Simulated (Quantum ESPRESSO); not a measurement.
# BaO2: deformation potentials from strained cells

Wanted: volume and shear deformation potentials of BaO2, with elastic constants from the same runs. The cell was relaxed beforehand at this level; its volume lies 18.0 % under that of the starting entry.

Main program and level: Quantum ESPRESSO 7.5; DFT LDA, scalar-relativistic, plane waves, GBRV ultrasoft pseudopotentials.

## Step 1: The starting structure

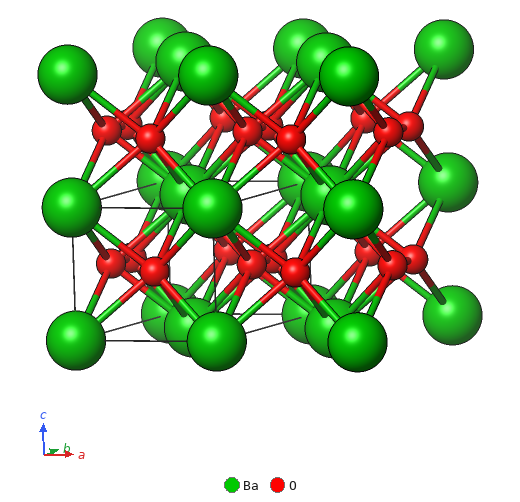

Start, viewed slightly off an axis; barium green, oxygen red. 2×1×2 cells are drawn. This picture shows the conventional cell, with its axes. Some periodic images of atoms are drawn too.

## Step 2: Ground state

The self-consistent density of the unstrained cell, on which its band runs build.

scf.in

```
 &control
    calculation='scf',
    prefix='x',
    outdir='./tmp',
    pseudo_dir='./pseudo',
    tprnfor=.true.,
    tstress=.true.,
 /
 &system
    ibrav=0,
    nat=3,
    ntyp=2,
    ecutwfc=45.0,
    ecutrho=270.0,
    occupations='fixed',
    nbnd=13,
 /
 &electrons
    conv_thr=1.0d-12,
    mixing_beta=0.7,
    electron_maxstep=100,
 /
ATOMIC_SPECIES
 Ba    137.3270  Ba.upf
 O      15.9990  O.upf
CELL_PARAMETERS angstrom
     1.954274262   -3.408227219    0.000000000
     1.954274262    3.408227219    0.000000000
     0.000000000    0.000000000    3.460118279
ATOMIC_POSITIONS crystal
 Ba     0.000000000   0.000000000   0.000000000
 O      0.391342786   0.608657214   0.500000000
 O      0.608657214   0.391342786   0.500000000
K_POINTS automatic
 8 8 6 0 0 0
```

Launch:

```sh
OMP_NUM_THREADS=1 mpirun -n 4 pw.x -nk 4 -in scf.in > scf.out
```

What it wrote:

```text
Program PWSCF v.7.5

     This program is part of the open-source Quantum ESPRESSO suite
     for quantum simulation of materials; please cite
         "P. Giannozzi et al., J. Phys.:Condens. Matter 21 395502 (2009);
         "P. Giannozzi et al., J. Phys.:Condens. Matter 29 465901 (2017);
         "P. Giannozzi et al., J. Chem. Phys. 152 154105 (2020);
     in publications or presentations arising from this work. More details at

     Message from routine setup:
[...]
Computing stress (Cartesian axis) and pressure

     negative rho (up, down):  8.786E-02 0.000E+00
          total   stress  (Ry/bohr**3)                   (kbar)     P=        0.58
   0.00000429   0.00000000   0.00000000            0.63        0.00        0.00
   0.00000000   0.00000248   0.00000000            0.00        0.37        0.00
   0.00000000   0.00000000   0.00000513            0.00        0.00        0.75

     Writing all to output data dir ./tmp/x.save/ :
     XML data file, charge density, pseudopotentials, collected wavefunctions

   JOB DONE.
[key lines of the parts left out:]
!    total energy              =    -135.03137125 Ry
convergence has been achieved in  14 iterations
```

Wall time 11 s (4 MPI ranks of Arm Neoverse V1, shared host); peak memory 0.09 GiB.

A gap read on the k-mesh alone can miss the band edges.

Numbers from this step:

```yaml
free_energy: -1837.1954 eV
energy_per_atom: -612.3985 eV
volume_per_atom: 15.36 Å³
pressure: 0.05833 GPa
gap_on_the_ground_state_mesh: 1.655 eV
```

At this level the gap is 1.66 eV on the k-mesh of the self-consistent run, which can miss the band edges.

## Step 3: Effective masses

Central differences along 13 directions give the curvature at each extremum. Two step lengths are used, which the caption names.

bands.in

```
 &control
  verbosity = 'high'
    calculation='bands',
    prefix='x',
    outdir='./tmp',
    pseudo_dir='./pseudo',
 /
 &system
  nbnd = 20
    ibrav=0,
    nat=3,
    ntyp=2,
    ecutwfc=45.0,
    ecutrho=270.0,
    occupations='fixed',
 /
 &electrons
  diago_full_acc = .true.
  diago_thr_init = 1.0d-9
    conv_thr=1.0d-12,
    mixing_beta=0.7,
    electron_maxstep=100,
 /
ATOMIC_SPECIES
 Ba    137.3270  Ba.upf
 O      15.9990  O.upf
CELL_PARAMETERS angstrom
     1.954274262   -3.408227219    0.000000000
     1.954274262    3.408227219    0.000000000
     0.000000000    0.000000000    3.460118279
ATOMIC_POSITIONS crystal
 Ba     0.000000000   0.000000000   0.000000000
 O      0.391342786   0.608657214   0.500000000
 O      0.608657214   0.391342786   0.500000000
K_POINTS crystal
 265
   0.000000000  0.000000000  0.000000000 1
   0.002488259  0.002488259  0.000000000 1
  -0.004339490  0.004339490  0.000000000 1
   0.000000000  0.000000000  0.004405559 1
  -0.001309018  0.004827948  0.000000000 1
   0.004827948 -0.001309018  0.000000000 1
   0.001759465  0.001759465  0.003115201 1
   0.001759465  0.001759465 -0.003115201 1
      [... 257 more points cut here ...]
```

Launch:

```sh
OMP_NUM_THREADS=1 mpirun -n 4 pw.x -nk 4 -in bands.in > bands.out
```

What it wrote:

```text
[banner, memory and clock lines left out]
Program PWSCF v.7.5

     Atomic positions and unit cell read from directory:
     ./tmp/x.save/

     Message from routine setup:
     using ibrav=0 with symmetry is DISCOURAGED, use correct ibrav instead

     G-vector sticks info

     bravais-lattice index     =            0
     lattice parameter (alat)  =       7.4243  a.u.
     unit-cell volume          =     311.0510 (a.u.)^3
     number of atoms/cell      =            3
     number of atomic types    =            2
     number of electrons       =        22.00
[...]
17.9178  18.0058  18.7081  18.7328

          k = 0.0000 0.0050 0.0000 (  1579 PWs)   bands (ev):

[...]
17.9172  18.0055  18.7077  18.7319

          k = 0.0000 0.0000 0.0050 (  1583 PWs)   bands (ev):

[...]
17.9177  18.0052  18.6885  18.7529

     [... levels at further points cut ...]
          k = 0.0108-0.0108-0.0108 (  1582 PWs)   bands (ev):

   -16.9607 -11.0989  -4.2654  -1.7704  -1.3415  -1.2840   3.0457   5.9998
     6.5024   7.7439   9.5150  11.3529  14.3371  14.5821  15.7565  16.2242
    17.9198  18.0110  18.6510  18.7773

     XML data file, pseudopotentials, collected wavefunctions
```

The job ended after 21 s (4 MPI ranks; peak memory 0.08 GiB; 82 s of CPU time).

Numbers from this step:

* gap: 1.656 eV
* least direct gap at the extrema: 1.83 eV

Principal masses from central differences at 0.008 and 0.03 1/Å; none where several bands meet, where no mass tensor could be fitted or where the gap at the point is too small for a parabola; 0.04 and 0.08 1/Å away from Γ, extrapolated to zero step, since the plane-wave count jumps with k. Band extrema:

```csv
band,point,k1,k2,k3,valleys in the zone,degeneracy,E - E_VBM (eV),direct gap there (eV),m1 (m_e),m2 (m_e),m3 (m_e),DOS mass of one valley (m_e),conductivity mass (m_e),non-parabolicity (1/eV)
conduction,Γ,0,0,0,1,1,1.656,1.83,0.357,0.583,1.02,0.596,0.545,-
conduction,T,-0.5,0.5,-0.5,1,1,2.468,2.468,0.325,0.46,0.828,0.498,0.464,-
conduction,S,0,-0.5,0,2,1,2.632,3.026,0.32,0.542,0.829,0.524,0.486,-
valence,T,-0.5,0.5,-0.5,1,1,0,2.468,0.462,1,6.39,1.44,0.904,-
valence,Γ,0,0,0,1,1,-0.1745,1.83,1.6,1.65,7.39,2.69,2.2,-
```

The refined gap is 1.656 eV, within a few meV of the value on the ground-state mesh. Spin–orbit coupling is left out, and with these heavy atoms it can move the edges and change the masses.

## Step 4: Ground state of the strained cell: uniform, +1 %

Uniform scaling of the cell gives the volume potentials and the stiffness against it.

The cell differs from the one that the last finished run ended in (a 3.929 → 3.968 Å, b 3.929 → 3.968 Å, c 3.460 → 3.495 Å).

relax.in

```
 &control
    calculation='relax',
    prefix='x',
    outdir='./tmp',
    pseudo_dir='./pseudo',
    tprnfor=.true.,
    tstress=.true.,
    forc_conv_thr=1.5d-04,
    etot_conv_thr=1.0d-06,
    nstep=40,
 /
 &system
    ibrav=0,
    nat=3,
    ntyp=2,
    ecutwfc=45.0,
    ecutrho=270.0,
    occupations='fixed',
    nbnd=13,
 /
 &electrons
    conv_thr=1.0d-10,
    mixing_beta=0.7,
    electron_maxstep=100,
 /
 &ions
 /
ATOMIC_SPECIES
 Ba    137.3270  Ba.upf
 O      15.9990  O.upf
CELL_PARAMETERS angstrom
     1.973817005   -3.442309491    0.000000000
     1.973817005    3.442309491    0.000000000
     0.000000000    0.000000000    3.494719462
ATOMIC_POSITIONS crystal
 Ba     0.000000000   0.000000000   0.000000000
 O      0.391342786   0.608657214   0.500000000
 O      0.608657214   0.391342786   0.500000000
K_POINTS automatic
 6 6 6 0 0 0
```

Launch:

```sh
OMP_NUM_THREADS=1 mpirun -n 4 pw.x -nk 4 -in relax.in > relax.out
```

What it wrote:

```text
[banner, memory and clock lines left out]
Program PWSCF v.7.5

     Message from routine setup:
     using ibrav=0 with symmetry is DISCOURAGED, use correct ibrav instead

     G-vector sticks info

     bravais-lattice index     =            0
     lattice parameter (alat)  =       7.4985  a.u.
     unit-cell volume          =     320.4762 (a.u.)^3
     number of atoms/cell      =            3
     number of atomic types    =            2
     number of electrons       =        22.00
[...]
bfgs converged in   4 scf cycles and   3 bfgs steps
     (criteria: energy <  1.0E-06 Ry, force <  1.5E-04 Ry/Bohr)

     End of BFGS Geometry Optimization

     Final energy             =    -135.0306985645 Ry

     File ./tmp/x.bfgs deleted, as requested
Begin final coordinates

ATOMIC_POSITIONS (crystal)
[...]
O                0.3923009145        0.6076990855        0.5000000000
O                0.6076990855        0.3923009145        0.5000000000
End final coordinates

     XML data file, charge density, pseudopotentials, collected wavefunctions
[key lines of the parts left out:]
!    total energy              =    -135.03069856 Ry
convergence has been achieved in   5 iterations
```

It took 23 s on 4 MPI ranks; peak memory 0.14 GiB; 94 s of CPU time.

Relaxation path:

```csv
step,energy less that of the first step (eV),largest force (eV/Å)
1,0.0000,0.2847
2,-0.0019,0.0327
3,-0.0019,0.0012
4,-0.0019,0.0001
```

The relaxed structure:

```cif
data_structure
_symmetry_space_group_name_H-M 'P 1'
_symmetry_Int_Tables_number 1
_cell_length_a 3.9681
_cell_length_b 3.9681
_cell_length_c 3.4947
_cell_angle_alpha 90.000
_cell_angle_beta 90.000
_cell_angle_gamma 120.340
_cell_volume 47.49
loop_
_atom_site_label
_atom_site_type_symbol
_atom_site_fract_x
_atom_site_fract_y
_atom_site_fract_z
_atom_site_occupancy
Ba1 Ba 0.00000 0.00000 0.00000 1
O2 O 0.39230 0.60770 0.50000 1
O3 O 0.60770 0.39230 0.50000 1
```

The relaxation ends 0.6 meV an atom lower, with a largest force of 8.8e-5 eV/Å.

## Step 5: Strained cell: uniform, +1 %

The levels at the band extrema in this cell.

bands.in

```
 &control
  verbosity = 'high'
    calculation='bands',
    prefix='x',
    outdir='./tmp',
    pseudo_dir='./pseudo',
 /
 &system
  nbnd = 17
    ibrav=0,
    nat=3,
    ntyp=2,
    ecutwfc=45.0,
    ecutrho=270.0,
    occupations='fixed',
 /
 &electrons
  diago_full_acc = .true.
  diago_thr_init = 1.0d-9
    conv_thr=1.0d-10,
    mixing_beta=0.7,
    electron_maxstep=100,
 /
 ATOMIC_SPECIES
 Ba    137.3270  Ba.upf
 O      15.9990  O.upf
CELL_PARAMETERS angstrom
     1.973817005   -3.442309491    0.000000000
     1.973817005    3.442309491    0.000000000
     0.000000000    0.000000000    3.494719462
ATOMIC_POSITIONS crystal
 Ba     0.000000000   0.000000000   0.000000000
 O      0.392300914   0.607699086   0.500000000
 O      0.607699086   0.392300914   0.500000000
K_POINTS crystal
 2
   0.000000000  0.000000000  0.000000000 1
   0.500000000  0.500000000  0.500000000 1
```

Launch:

```sh
OMP_NUM_THREADS=1 mpirun -n 4 pw.x -nk 4 -in bands.in > bands.out
```

What it wrote:

```text
[banner, memory and clock lines left out]
Program PWSCF v.7.5

     Atomic positions and unit cell read from directory:
     ./tmp/x.save/

     Message from routine setup:
     using ibrav=0 with symmetry is DISCOURAGED, use correct ibrav instead

     Message from routine divide_et_impera:
     suboptimal parallelization: some nodes have no k-points

     G-vector sticks info

     bravais-lattice index     =            0
     lattice parameter (alat)  =       7.4985  a.u.
     unit-cell volume          =     320.4762 (a.u.)^3
     number of atoms/cell      =            3
[...]
Davidson diagonalization with overlap

     Computing kpt #:     1  of     1 on this pool

     ethr =  1.00E-09,  avg # of iterations = 61.0

     End of band structure calculation

          k = 0.0000 0.0000 0.0000 (  1637 PWs)   bands (ev):

   -17.3783 -11.4296  -4.6143  -2.2087  -1.8112  -1.7793   2.7755   5.6120
     6.0797   7.4726   9.1652  10.9893  13.9262  14.0152  15.1703  15.6930
    17.3501

          k = 1.0052 0.0000 0.5677 (  1632 PWs)   bands (ev):

   -16.8797 -11.6374  -5.3619  -2.7460  -2.7040  -1.8728   3.7730   4.0910
     4.5286   8.5082   9.3283  11.7467  15.6312  15.6764  17.8721  17.9825
    18.0060

     XML data file, pseudopotentials, collected wavefunctions
```

The job ended after 1.7 s (4 MPI ranks; peak memory 0.14 GiB; 6.3 s of CPU time).

From the highest filled level of the list; bands 1 to 11 are filled. Levels at the listed points:

```
 k1   k2   k3  band 9 (eV)  band 10 (eV)  band 11 (eV)  band 12 (eV)  band 13 (eV)  band 14 (eV)
  0    0    0       -3.249        -1.856       -0.1631         1.661         4.598         4.687
0.5  0.5  0.5         -4.8         -0.82             0         2.418         6.303         6.348
```

## Step 6: Ground state of the strained cell: uniform, -1 %

The opposite sign, so that central differences cancel the even orders.

The cell differs from the one that the last finished run ended in (a 3.968 → 3.889 Å, b 3.968 → 3.889 Å, c 3.495 → 3.426 Å).

relax.in: that of step 4 with these lines changed.

```diff
@@ -31,5 +31,5 @@
 CELL_PARAMETERS angstrom
-     1.973817005   -3.442309491    0.000000000
-     1.973817005    3.442309491    0.000000000
-     0.000000000    0.000000000    3.494719462
+     1.934731519   -3.374144947    0.000000000
+     1.934731519    3.374144947    0.000000000
+     0.000000000    0.000000000    3.425517096
 ATOMIC_POSITIONS crystal
```

Launch:

```sh
OMP_NUM_THREADS=1 mpirun -n 4 pw.x -nk 4 -in relax.in > relax.out
```

What it wrote:

```text
[banner, memory and clock lines left out]
Program PWSCF v.7.5

     Message from routine setup:
     using ibrav=0 with symmetry is DISCOURAGED, use correct ibrav instead

     G-vector sticks info

     bravais-lattice index     =            0
     lattice parameter (alat)  =       7.3500  a.u.
     unit-cell volume          =     301.8125 (a.u.)^3
     number of atoms/cell      =            3
     number of atomic types    =            2
     number of electrons       =        22.00
[...]
bfgs converged in   3 scf cycles and   2 bfgs steps
     (criteria: energy <  1.0E-06 Ry, force <  1.5E-04 Ry/Bohr)

     End of BFGS Geometry Optimization

     Final energy             =    -135.0303905037 Ry

     File ./tmp/x.bfgs deleted, as requested
Begin final coordinates

ATOMIC_POSITIONS (crystal)
[...]
O                0.3903327924        0.6096672076        0.5000000000
O                0.6096672076        0.3903327924        0.5000000000
End final coordinates

     XML data file, charge density, pseudopotentials, collected wavefunctions
[key lines of the parts left out:]
!    total energy              =    -135.03039050 Ry
convergence has been achieved in   6 iterations
```

It took 14 s on 4 MPI ranks; peak memory 0.14 GiB; 54 s of CPU time.

The steps of the relaxation:

| step | energy less that of the first step (eV) | largest force (eV/Å) |
| --- | --- | --- |
| 1 | 0.0000 | 0.3223 |
| 2 | -0.0022 | 0.0086 |
| 3 | -0.0022 | 0.0004 |

The relaxed structure:

```cif
data_structure
_symmetry_space_group_name_H-M 'P 1'
_symmetry_Int_Tables_number 1
_cell_length_a 3.8895
_cell_length_b 3.8895
_cell_length_c 3.4255
_cell_angle_alpha 90.000
_cell_angle_beta 90.000
_cell_angle_gamma 120.340
_cell_volume 44.72
loop_
_atom_site_label
_atom_site_type_symbol
_atom_site_fract_x
_atom_site_fract_y
_atom_site_fract_z
_atom_site_occupancy
Ba1 Ba 0.00000 0.00000 0.00000 1
O2 O 0.39033 0.60967 0.50000 1
O3 O 0.60967 0.39033 0.50000 1
```

The relaxation ends 0.7 meV an atom lower, with a largest force of 3.6e-4 eV/Å.

## Step 7: Strained cell: uniform, -1 %

bands.in: that of step 5 with these lines changed.

```diff
@@ -27,9 +27,9 @@
 CELL_PARAMETERS angstrom
-     1.973817005   -3.442309491    0.000000000
-     1.973817005    3.442309491    0.000000000
-     0.000000000    0.000000000    3.494719462
+     1.934731519   -3.374144947    0.000000000
+     1.934731519    3.374144947    0.000000000
+     0.000000000    0.000000000    3.425517096
 ATOMIC_POSITIONS crystal
  Ba     0.000000000   0.000000000   0.000000000
- O      0.392300914   0.607699086   0.500000000
- O      0.607699086   0.392300914   0.500000000
+ O      0.390332792   0.609667208   0.500000000
+ O      0.609667208   0.390332792   0.500000000
 K_POINTS crystal
```

Launch:

```sh
OMP_NUM_THREADS=1 mpirun -n 4 pw.x -nk 4 -in bands.in > bands.out
```

What it wrote:

```text
[banner, memory and clock lines left out]
Program PWSCF v.7.5

     Atomic positions and unit cell read from directory:
     ./tmp/x.save/

     Message from routine setup:
     using ibrav=0 with symmetry is DISCOURAGED, use correct ibrav instead

     Message from routine divide_et_impera:
     suboptimal parallelization: some nodes have no k-points

     G-vector sticks info

     bravais-lattice index     =            0
     lattice parameter (alat)  =       7.3500  a.u.
     unit-cell volume          =     301.8125 (a.u.)^3
     number of atoms/cell      =            3
[...]
Davidson diagonalization with overlap

     Computing kpt #:     1  of     1 on this pool

     ethr =  1.00E-09,  avg # of iterations = 57.0

     End of band structure calculation

          k = 0.0000 0.0000 0.0000 (  1531 PWs)   bands (ev):

   -16.5387 -10.7406  -3.9004  -1.3214  -0.8586  -0.7696   3.3220   6.4189
     6.9603   8.0165   9.8819  11.7166  14.7770  15.1430  16.3722  16.7855
    18.5062

          k = 1.0052 0.0000 0.5677 (  1560 PWs)   bands (ev):

   -15.8882 -11.0506  -4.7984  -1.9209  -1.8233  -0.8979   4.3085   4.6950
     5.2842   9.2707  10.0690  12.5834  16.6161  16.7774  18.8914  18.9873
    19.1792

     XML data file, pseudopotentials, collected wavefunctions
```

Run time: 1.4 s. Hardware: 4 MPI ranks; peak memory 0.14 GiB; 5.5 s of CPU time.

From the highest filled level of the list; bands 1 to 11 are filled. Levels at the listed points:

```
 k1   k2   k3  band 9 (eV)  band 10 (eV)  band 11 (eV)  band 12 (eV)  band 13 (eV)  band 14 (eV)
  0    0    0       -3.109        -2.053       -0.1871         1.648         4.708         5.074
0.5  0.5  0.5       -4.785       -0.7983             0         2.514         6.547         6.708
```

## Step 8: Ground state of the strained cell: along x, +1 %

A stretch along x gives the potentials and stresses for that axis.

The cell differs from the one that the last finished run ended in (a 3.889 → 3.939 Å, b 3.889 → 3.939 Å, c 3.426 → 3.460 Å, γ 120.3 → 119.8°).

relax.in: that of step 6 with these lines changed.

```diff
@@ -31,5 +31,5 @@
 CELL_PARAMETERS angstrom
-     1.934731519   -3.374144947    0.000000000
-     1.934731519    3.374144947    0.000000000
-     0.000000000    0.000000000    3.425517096
+     1.973817005   -3.408227219    0.000000000
+     1.973817005    3.408227219    0.000000000
+     0.000000000    0.000000000    3.460118279
 ATOMIC_POSITIONS crystal
```

Launch:

```sh
OMP_NUM_THREADS=1 mpirun -n 4 pw.x -nk 4 -in relax.in > relax.out
```

What it wrote:

```text
[banner, memory and clock lines left out]
Program PWSCF v.7.5

     Message from routine setup:
     using ibrav=0 with symmetry is DISCOURAGED, use correct ibrav instead

     G-vector sticks info

     bravais-lattice index     =            0
     lattice parameter (alat)  =       7.4427  a.u.
     unit-cell volume          =     314.1615 (a.u.)^3
     number of atoms/cell      =            3
     number of atomic types    =            2
     number of electrons       =        22.00
[...]
(criteria: energy <  1.0E-06 Ry, force <  1.5E-04 Ry/Bohr)

     End of BFGS Geometry Optimization

     Final energy             =    -135.0311956496 Ry

     File ./tmp/x.bfgs deleted, as requested
Begin final coordinates

ATOMIC_POSITIONS (crystal)
Ba               0.0000000000        0.0000000000        0.0000000000
O                0.3913157058        0.6086842942        0.5000000000
O                0.6086842942        0.3913157058        0.5000000000
End final coordinates

     XML data file, charge density, pseudopotentials, collected wavefunctions
[key lines of the parts left out:]
!    total energy              =    -135.03119565 Ry
convergence has been achieved in   5 iterations
```

Wall time 9.8 s (4 MPI ranks); peak memory 0.14 GiB; 39 s of CPU time.

Hardly anything moved in the relaxation; the energy changed by under 0.2 meV an atom.

(Part 1 of 3 ends here.)

[Launcher and loader lines and one remark on files are left out of these logs.]

[Logs are printed without paths, hosts, clocks, repeated set-up lines and the standing remarks that a program may print on its own settings, such as how far it seeks lower states.]

[Hosts, paths, dates, database ids (printed as entryN), source tags and the programs' standing remarks are cut or masked in the printed files.]
